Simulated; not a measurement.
**Run report: C5H14Si, single-point calculation**

C5H14Si, computed with RKS CAM-B3LYP-D4/def2-TZVP.

The geometry comes from this level: PBE-D4/def2-SVP.

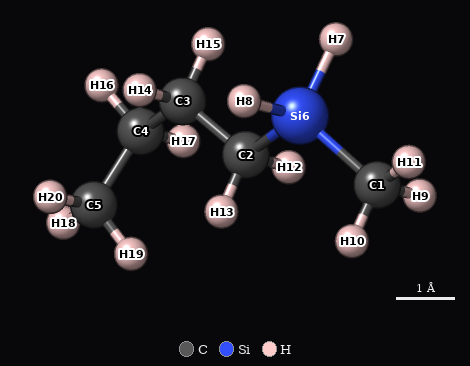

The structure (ball-and-stick view, seen at a tilt; atoms are numbered from 1 in the order of the input).

The input
```yaml
crystal:
  periodic: [false, false, false]
  atoms:
    - {symbol: C, position_ang: [-0.229012, 3.418330, 0.020196]}
    - {symbol: C, position_ang: [-0.213729, 0.288654, 0.107969]}
    - {symbol: C, position_ang: [0.426918, -1.009533, 0.624999]}
    - {symbol: C, position_ang: [-0.295575, -2.297985, 0.198348]}
    - {symbol: C, position_ang: [-0.281166, -2.565528, -1.308059]}
    - {symbol: Si, position_ang: [0.644623, 1.878812, 0.688921]}
    - {symbol: H, position_ang: [0.659526, 1.916432, 2.198732]}
    - {symbol: H, position_ang: [2.082748, 1.868025, 0.227847]}
    - {symbol: H, position_ang: [-1.282654, 3.456260, 0.364869]}
    - {symbol: H, position_ang: [-0.231486, 3.421834, -1.089027]}
    - {symbol: H, position_ang: [0.275130, 4.344536, 0.362804]}
    - {symbol: H, position_ang: [-1.280247, 0.341635, 0.425420]}
    - {symbol: H, position_ang: [-0.230220, 0.306512, -1.004492]}
    - {symbol: H, position_ang: [1.487006, -1.059898, 0.286673]}
    - {symbol: H, position_ang: [0.471166, -0.977412, 1.735847]}
    - {symbol: H, position_ang: [0.171918, -3.157567, 0.726548]}
    - {symbol: H, position_ang: [-1.347787, -2.258542, 0.560270]}
    - {symbol: H, position_ang: [-0.782034, -3.523519, -1.554808]}
    - {symbol: H, position_ang: [-0.802982, -1.768344, -1.876652]}
    - {symbol: H, position_ang: [0.757858, -2.622713, -1.696406]}
basis:
  gaussian: {orbitals: def2-TZVP, initial_orbitals: start.molden}
hamiltonian: {xc: {name: CAM-B3LYP}, dispersion: d4}
scf: {omitted_lower_state_checks: [starts]}
output: {orbitals: {seedname: orbitals}}
```

Machine: 4 threads of Arm Neoverse V1, 23 GiB of memory available, shared host.

Launch command:
```bash
dft run in.yaml --threads 4 --pin off --events-out ev --progress --plain --max-ram 4787MiB
```

The program's output
```
Functional definition: CAM-B3LYP
  name "CAM-B3LYP"
  cite "Yanai, Tew & Handy, Chem. Phys. Lett. 393, 51 (2004) doi:10.1016/j.cplett.2004.06.011"
  cite "Iikura, Tsuneda, Yanai & Hirao, J. Chem. Phys. 115, 3540 (2001) doi:10.1063/1.1383587"
  cite "Becke, Phys. Rev. A 38, 3098 (1988) doi:10.1103/PhysRevA.38.3098"
  cite "Lee, Yang & Parr, Phys. Rev. B 37, 785 (1988) doi:10.1103/PhysRevB.37.785"
  cite "Vosko, Wilk & Nusair, Can. J. Phys. 58, 1200 (1980) doi:10.1139/p80-159"
  parameter alpha = 0.19
  parameter beta = 0.46
  parameter omega = 0.33/bohr
  parameter ac = 0.81
  # Exact exchange under (alpha + beta erf(omega r))/r, Becke's under what is left of 1/r.
  exchange = (1 - alpha - beta)*b88_x + beta*b88_x_sr(omega) + alpha*exact_x + beta*exact_x_lr(omega)
  correlation = (1 - ac)*vwn5_c + ac*lyp_c
these checks for a lower state are left out or cut short: starts
1777 factors; their error is unknown
552 factors; integrals over basis functions are off by at most 1.8e-5 eV
mean field evaluation 1: about -13290.6938 eV, gradient 8.2e0 eV
mean field evaluation 2: about -13290.8190 eV, gradient 1.0e-1 eV
mean field evaluation 4: about -13290.8011 eV, gradient 4.4e-4 eV
mean field -13290.80114315 eV, -488.4279331820 hartree, gradient 1.2e-5 eV, S^2 0.000000; 0 other end points of the search recorded, 0 dependent functions left out
reference -13290.80132296 eV, -488.4279397899 hartree; 29, 29 occupied and 247, 247 virtual orbitals, 1777 factors
Total energy: -13291.14789893 eV, -488.4406762220 hartree
Checks for a lower state left out: starts
```

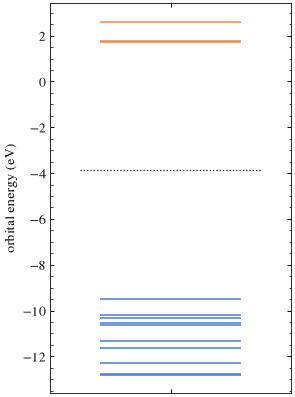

Orbital energies near the frontier; the dotted line parts filled from empty levels, and levels within 0.02 eV of each other stand side by side. Highest filled −9.50 eV, lowest empty 1.73 eV, 11.23 eV apart.

Key numbers

- outcome: converged
- total energy: −13291.1479 eV
- mean-field energy: −13290.8013 eV
- dispersion energy: −0.3466 eV
- SCF solution under orbital rotations: stable
- HOMO: −9.50 eV
- LUMO: 1.73 eV
- wall time: 5.5 s (CPU time 19 s)
- peak memory: 0.96 GiB
